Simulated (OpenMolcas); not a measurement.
# Tc⁴⁺ among point charges: CASSCF and CASPT2 levels and susceptibility

How does a field of 6 point charges split the states of Tc⁴⁺, and what χT follows?

Method: state-averaged CASSCF and CASPT2, spin-orbit coupling by RASSI with atomic mean-field integrals. Code: OpenMolcas 26.06.

## Step 1: Starting point

```
Species                           : Tc⁴⁺ (technetium, Z = 43, 39 electrons)
Basis                             : ANO-RCC-VDZP [6s5p3d1f], 43 functions
Scalar Hamiltonian                : DKH2, point nucleus
Inactive shells                   : 1s 2s 2p 3s 3p 3d 4s 4p
Active space                      : 3 electrons in 5 orbitals (4d)
Some configurations of this space : 4d3
Orbitals                          : optimised for each spin and parity, averaged over all roots
```

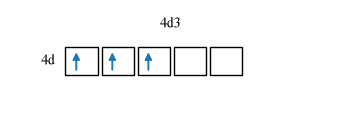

Outer shells as boxes.

The ion sits among 6 point charges of -1 e arranged as a tetragonal octahedron (D4h), 1.96 Å from the ion, with the axial distance 1.862 Å.

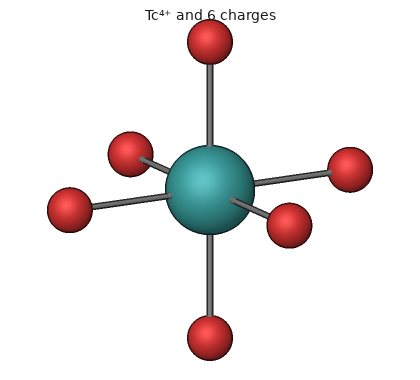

The ion and the point charges (red).

Each step is its own input file, run in one work folder so that later steps find the files of earlier ones. Labels, J, g values, rates, χT and fits are worked out afterwards by a script from the matrices that RASSI stores. The input lists half of the charges; inversion (Group=XYZ) makes the rest.

## Step 2: GATEWAY and SEWARD: basis and integrals

Contents of a.inp:

```
&GATEWAY
Coord
1

Tc 0.0 0.0 0.0
Basis=ANO-RCC-VDZP
Group=XYZ
NoMove
AngMom=0.0 0.0 0.0
AMFI
XField
3 Angstrom 0
1.960000 0.000000 0.000000 -1.000000
0.000000 1.960000 0.000000 -1.000000
0.000000 0.000000 1.862000 -1.000000
&SEWARD
```

Run with:

```console
$ OMP_NUM_THREADS=1 MOLCAS_MEM=1689 MOLCAS_PROJECT=a pymolcas a.inp > a.log
```

What it wrote:

```text
Basis set label: TC.ANO-RCC...6S5P3D1F.

      Electronic valence basis set:
      ------------------
      Associated Effective Charge  43.000000 au
      Associated Actual Charge     43.000000 au
      Nuclear Model: Point charge

      Shell  nPrim  nBasis  Cartesian Spherical Contaminant
         s      21       6        X
         p      18       5        X
         d      13       3                 X
         f       6       1                 X
                  Relativistic Douglas-Kroll-Hess integrals:
                    - DKH order of Hamiltonian: 2
                    - DKH order of Properties : 0
                  Atomic mean-field integrals
```

## Step 3: Reference wave functions, quartets of even parity, 10 roots

Contents of a.inp:

```
&RASSCF
FileOrb=start.orb
Symmetry=1
Spin=4
nActEl=3 0 0
Inactive=9 9
Ras2=5 0
CIRoot=10 10 1
SDav=10
CIMx=300
Iter=120 100
PrWF=0.3
OrbListing=Nothing
MaxOrb=0
>>> COPY $Project.JobIph JOB001
```

start.orb holds the contracted functions of the basis, ordered by shell, or the orbitals of the step before.

What it wrote, shortened:

```text
[...]
      Number of active orbitals                  5
[...]
      Spin quantum number                      1.5
[...]
      Active orbitals                            5   0
[...]
      Number of CSFs                            10
      Number of root(s) required                10
[...]
      Convergence after  7 iterations
[...]
      Natural orbitals and occupation numbers for root  1
      sym 1:   1.000000   1.000000   0.000000   1.000000   0.000000
      Natural orbitals and occupation numbers for root  2
      sym 1:   0.000000   1.000000  -0.000000   1.000000   1.000000
      Natural orbitals and occupation numbers for root  3
      sym 1:   1.000000   0.881752   0.118248   0.118248   0.881752
::    RASSCF root number  1 Total energy:  -4285.78520538
::    RASSCF root number  2 Total energy:  -4285.76161988
::    RASSCF root number  3 Total energy:  -4285.75929773
[...]
::    RASSCF root number  7 Total energy:  -4285.74057473
::    RASSCF root number  8 Total energy:  -4285.69196326
::    RASSCF root number  9 Total energy:  -4285.69196326
::    RASSCF root number 10 Total energy:  -4285.68625184
```

## Step 4: CASSCF: doublets of even parity, 40 roots

Contents of a.inp:

```
&RASSCF
FileOrb=start.orb
Symmetry=1
Spin=2
nActEl=3 0 0
Inactive=9 9
Ras2=5 0
CIRoot=40 40 1
SDav=40
CIMx=300
Iter=120 100
PrWF=0.3
OrbListing=Nothing
MaxOrb=0
>>> COPY $Project.JobIph JOB002
```

Run with:

```console
$ OMP_NUM_THREADS=1 MOLCAS_MEM=1689 MOLCAS_PROJECT=a pymolcas a.inp > a.log
```

What it wrote, shortened:

```text
[...]
      Number of active orbitals                  5
[...]
      Spin quantum number                      0.5
[...]
      Active orbitals                            5   0
[...]
      Number of CSFs                            40
      Number of root(s) required                40
[...]
      Convergence after  6 iterations
[...]
      Natural orbitals and occupation numbers for root  1
      sym 1:   1.020743   0.928550   0.038219   0.928550   0.083939
      Natural orbitals and occupation numbers for root  2
      sym 1:   0.919114   0.981069   0.066268   0.981069   0.052479
      Natural orbitals and occupation numbers for root  3
      sym 1:   1.171592   0.756365   0.040666   0.916162   0.115214
::    RASSCF root number  1 Total energy:  -4285.71003713
::    RASSCF root number  2 Total energy:  -4285.70929755
::    RASSCF root number  3 Total energy:  -4285.70659168
[...]
::    RASSCF root number 27 Total energy:  -4285.63356459
::    RASSCF root number 28 Total energy:  -4285.62840330
::    RASSCF root number 29 Total energy:  -4285.61026058
::    RASSCF root number 30 Total energy:  -4285.60921187
```

## Step 5: RASSI: spin-orbit coupling between the states

Contents of a.inp:

```
&RASSI
NrOfJobIphs=2 10 40
1 2 3 4 5 6 7 8 9 10
1 2 3 4 5 6 7 8 9 10 11 12 13 14 15 16 17 18 19 20 21 22 23 24 25 26 27
28 29 30 31 32 33 34 35 36 37 38 39 40
IphNames
JOB001
JOB002
EJob
SpinOrbit
DIPRint=1.0
SOCoupling=1000.0
Subsets=2
Property=9
'ANGMOM' 1 'ANGMOM' 2 'ANGMOM' 3 'MLTPL  1' 1 'MLTPL  1' 2 'MLTPL  1' 3
'AMFI' 1 'AMFI' 2 'AMFI' 3
SOProperty=3
'ANGMOM' 1 'ANGMOM' 2 'ANGMOM' 3
```

What it wrote:

```text
SPIN-FREE ENERGIES:
  (Shifted by EMIN (a.u.) =      -4285.7852053794)

 SF State       Relative EMIN(au)   Rel lowest level(eV)    D:o, cm**(-1)      L_eff

     1             0.0000000000        0.0000000000              0.0000         3.0
     2             0.0235854947        0.6417940055           5176.4177         3.0
     3             0.0259076467        0.7049829805           5686.0712         3.0
     4             0.0259076467        0.7049829805           5686.0712         3.0
     5             0.0436800136        1.1885937205           9586.6549         2.9
     6             0.0436800136        1.1885937205           9586.6549         2.9
     7             0.0446306457        1.2144617394           9795.2945         3.0
    11             0.0751682446        2.0454321374          16497.5228         4.0
    12             0.0759078276        2.0655572147          16659.8425         4.0
    13             0.0786136996        2.1391877444          17253.7127         4.1
    14             0.0786136996        2.1391877444          17253.7127         4.1
    15             0.0787256276        2.1422334596          17278.2781         4.1
    16             0.0917029735        2.4953650308          20126.4763         4.0
     8             0.0932421188        2.5372473087          20464.2796         1.2
     9             0.0932421188        2.5372473087          20464.2796         1.2
    17             0.0952606842        2.5921752726          20907.3036         3.7
    18             0.0957068258        2.6043154029          21005.2203         3.7
    19             0.0957068258        2.6043154029          21005.2203         3.7
    10             0.0989535404        2.6926630078          21717.7918         1.0
    20             0.1025147739        2.7895691078          22499.3922         4.5
    21             0.1025147739        2.7895691078          22499.3922         4.5
    22             0.1061890486        2.8895512174          23305.8023         4.5
    23             0.1073619005        2.9214661417          23563.2135         3.6
    24             0.1105134544        3.0072242924          24254.8997         4.2
    25             0.1105134544        3.0072242924          24254.8997         4.2
    26             0.1149216833        3.1271783124          25222.3941         3.9
    27             0.1169988345        3.1837004759          25678.2761         3.8
    28             0.1224041080        3.3307854608          26864.5965         3.1
    29             0.1224041080        3.3307854608          26864.5965         3.1
    30             0.1280338284        3.4839779570          28100.1773         3.9
    31             0.1303580449        3.5472231105          28610.2839         4.7
    32             0.1326912097        3.6107117599          29122.3543         4.3
    33             0.1326912097        3.6107117599          29122.3543         4.3
    34             0.1379933807        3.7549911803          30286.0463         3.7
    35             0.1379933807        3.7549911803          30286.0463         3.7
    36             0.1426442829        3.8815486771          31306.8014         3.2
    37             0.1516407847        4.1263559622          33281.3053         3.6
    38             0.1568020773        4.2668018903          34414.0781         3.7
    39             0.1749447953        4.7604903956          38395.9444         3.0
    40             0.1759935142        4.7890274905          38626.1116         3.0
Eigenvalues of complex Hamiltonian:
   -----------------------------------
  (Shifted by EMIN (a.u.) =      -4285.7852053794)

 SO State       Relative EMIN(au)   Rel lowest level(eV)    D:o, cm**(-1)     J-value

     1            -0.0022888842        0.0000000000              0.0000         2.4
     2            -0.0022888842        0.0000000000              0.0000         2.4
     3            -0.0021667182        0.0033243061             26.8123         2.4
     4            -0.0021667182        0.0033243061             26.8123         2.4
     5             0.0207981842        0.6282311363           5067.0258         2.2
     6             0.0207981842        0.6282311363           5067.0258         2.2
     7             0.0219538865        0.6596793990           5320.6732         2.3
     8             0.0219538865        0.6596793990           5320.6732         2.3
     9             0.0235044193        0.7018715451           5660.9758         2.5
    10             0.0235044193        0.7018715451           5660.9758         2.5
    11             0.0244596770        0.7278654309           5870.6306         2.5
    12             0.0244596770        0.7278654309           5870.6306         2.5
    13             0.0257658193        0.7634073727           6157.2957         3.2
    14             0.0257658193        0.7634073727           6157.2957         3.2
    15             0.0257674583        0.7634519720           6157.6554         3.1
    16             0.0257674583        0.7634519720           6157.6554         3.1
    17             0.0397381489        1.1436138317           9223.8676         2.4
    18             0.0397381489        1.1436138317           9223.8676         2.4
    19             0.0413621714        1.1878057356           9580.2993         2.8
    20             0.0413621714        1.1878057356           9580.2993         2.8
    21             0.0432568982        1.2393638778           9996.1438         2.7
    22             0.0432568982        1.2393638778           9996.1438         2.7
    23             0.0459765946        1.3133705864          10593.0482         3.7
    24             0.0459765946        1.3133705864          10593.0482         3.7
    25             0.0465082370        1.3278373131          10709.7302         2.9
    26             0.0465082370        1.3278373131          10709.7302         2.9
    27             0.0486766816        1.3868436963          11185.6488         3.0
    28             0.0486766816        1.3868436963          11185.6488         3.0
    29             0.0734537330        2.0610616125          16623.5830         3.3
    30             0.0734537330        2.0610616125          16623.5830         3.3
    31             0.0740661187        2.0777254773          16757.9861         2.7
    32             0.0740661187        2.0777254773          16757.9861         2.7
    33             0.0767503323        2.1507666491          17347.1029         2.8
    34             0.0767503323        2.1507666491          17347.1029         2.8
    35             0.0781931433        2.1900275359          17663.7633         3.7
    36             0.0781931433        2.1900275359          17663.7633         3.7
    37             0.0784558190        2.1971753069          17721.4140         2.7
    38             0.0784558190        2.1971753069          17721.4140         2.7
    39             0.0885702421        2.4724027812          19941.2733         1.4
    40             0.0885702421        2.4724027812          19941.2733         1.4
    41             0.0898133479        2.5062294120          20214.1034         1.8
Weights of the five most important spin-orbit-free states for each spin-orbit state.

 SO State  Total energy (au)           Spin-free states, spin, and weights
 -------------------------------------------------------------------------------------------------------
    1        -0.002289       1 1.5  0.9265    2 1.5  0.0411    4 1.5  0.0129    3 1.5  0.0129   18 0.5  0.0023
    2        -0.002289       1 1.5  0.9265    2 1.5  0.0411    4 1.5  0.0129    3 1.5  0.0129   18 0.5  0.0023
    3        -0.002167       1 1.5  0.9359    3 1.5  0.0253    4 1.5  0.0253    2 1.5  0.0054   17 0.5  0.0030
    4        -0.002167       1 1.5  0.9359    3 1.5  0.0253    4 1.5  0.0253    2 1.5  0.0054   17 0.5  0.0030
    5         0.020798       2 1.5  0.8230    4 1.5  0.0508    3 1.5  0.0508    5 1.5  0.0263    6 1.5  0.0263
    6         0.020798       2 1.5  0.8230    4 1.5  0.0508    3 1.5  0.0508    5 1.5  0.0263    6 1.5  0.0263
    7         0.021954       3 1.5  0.3065    4 1.5  0.3065    2 1.5  0.2276    7 1.5  0.0698    1 1.5  0.0418
    8         0.021954       3 1.5  0.3065    4 1.5  0.3065    2 1.5  0.2276    7 1.5  0.0698    1 1.5  0.0418
    9         0.023504       2 1.5  0.5439    3 1.5  0.1932    4 1.5  0.1932    1 1.5  0.0225    7 1.5  0.0151
   10         0.023504       2 1.5  0.5439    3 1.5  0.1932    4 1.5  0.1932    1 1.5  0.0225    7 1.5  0.0151
   11         0.024460       3 1.5  0.4164    4 1.5  0.4164    5 1.5  0.0489    6 1.5  0.0489    2 1.5  0.0456
   12         0.024460       3 1.5  0.4164    4 1.5  0.4164    5 1.5  0.0489    6 1.5  0.0489    2 1.5  0.0456
```

Time for these steps: 8.8 s (1 thread of Arm Neoverse V2, shared host).

Spin-free states, with their symmetry labels:

| state | degeneracy | E (cm-1) | free-ion L (%) |
| --- | --- | --- | --- |
| 4B1 | 1 | 0 | F (100) |
| 4B2 | 1 | 5176 | F (100) |
| 4E | 2 | 5686 | F (99) |
| 4E | 2 | 9587 | F (94) |
| 4A2 | 1 | 9795 | F (99) |
| 2B1 | 1 | 16498 | G (73) |
| 2A1 | 1 | 16660 | G (73) |
| 2E | 2 | 17254 | G (60) |
| 2A2 | 1 | 17278 | G (64) |
| 2A1 | 1 | 20126 | G (100) |
| 4E | 2 | 20464 | P (93) |
| 2B2 | 1 | 20907 | G (78) |
| 2E | 2 | 21005 | G (69) |
| 4A2 | 1 | 21718 | P (99) |
| 2E | 2 | 22499 | H (67) |
| 2B2 | 1 | 23306 | H (74) |
| 2A2 | 1 | 23563 | P (42) |
| 2E | 2 | 24255 | H (59) |
| 2A1 | 1 | 25222 | H (54) |
| 2B1 | 1 | 25678 | H (51) |
| 2E | 2 | 26865 | P (53) |
| 2A2 | 1 | 28100 | H (59) |
| 2A2 | 1 | 28610 | H (77) |
| 2E | 2 | 29122 | H (62) |

With spin-orbit coupling:

| E (cm-1) | Degeneracy | Label | 2S+1 | g |
| --- | --- | --- | --- | --- |
| 0.0 | 2 | E1/2 | 4 | 0.05 0.05 4.30 |
| 26.8 | 2 | E3/2 | 4 | 1.36 2.98 2.98 |
| 5067 | 2 | E3/2 | 4 | 2.20 2.20 2.36 |
| 5321 | 2 | E1/2 | 4 | 0.78 1.32 1.32 |
| 5661 | 2 | E1/2 | 4 | 0.92 0.92 2.38 |
| 5871 | 2 | E3/2 | 4 | 2.53 2.71 2.71 |
| 6157 | 2 | E3/2 | 4 | 0.31 2.95 2.95 |
| 6158 | 2 | E1/2 | 4 | 0.90 3.54 3.54 |
| 9224 | 2 | E3/2 | 4 | 1.94 1.94 3.30 |
| 9580 | 2 | E3/2 | 4 | 1.05 2.09 2.09 |
| 9996 | 2 | E1/2 | 4 | 1.95 1.95 2.99 |
| 10593 | 2 | E3/2 | 4 | 0.85 0.85 4.34 |
| 10710 | 2 | E1/2 | 4 | 0.33 0.33 2.88 |
| 11186 | 2 | E1/2 | 4 | 3.63 3.63 6.35 |
| 16624 | 2 | E3/2 | 2 | 1.08 1.65 1.65 |
| 16758 | 2 | E1/2 | 2 | 0.03 0.03 3.44 |
| 17347 | 2 | E1/2 | 2 | 0.69 0.69 2.69 |
| 17664 | 2 | E3/2 | 2 | 2.60 2.60 2.90 |
| 17721 | 2 | E1/2 | 2 | 1.17 1.17 1.72 |
| 19941 | 2 | E1/2 | 4 | 1.68 1.68 4.27 |
| 20214 | 2 | E1/2 | 4 | 0.21 1.48 1.48 |
| 20419 | 2 | E3/2 | 4 | 0.50 0.50 3.53 |
| 21044 | 2 | E3/2 | 2 | 1.53 1.83 1.83 |
| 21131 | 2 | E1/2 | 2 | 2.15 2.49 2.49 |

The table of states holds 24 of 37 computed; the rest, higher up, is left out. Principal g values are given for doublets only; a zero marks a field direction without first-order Zeeman splitting.

Powder χT (cm³ K/mol): 0.62 at 2 K, 0.69 at 5 K, 0.78 at 10 K, 0.90 at 20 K, 0.99 at 50 K, 1.03 at 100 K, 1.05 at 150 K, 1.07 at 200 K, 1.08 at 250 K, 1.10 at 300 K.

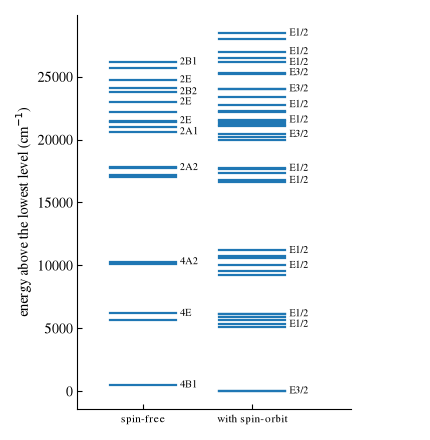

The states in the field without (left) and with (right) spin-orbit coupling.

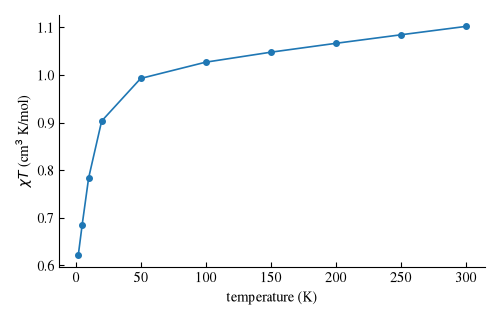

χT against temperature.

(Part 1 of 2 ends here.)
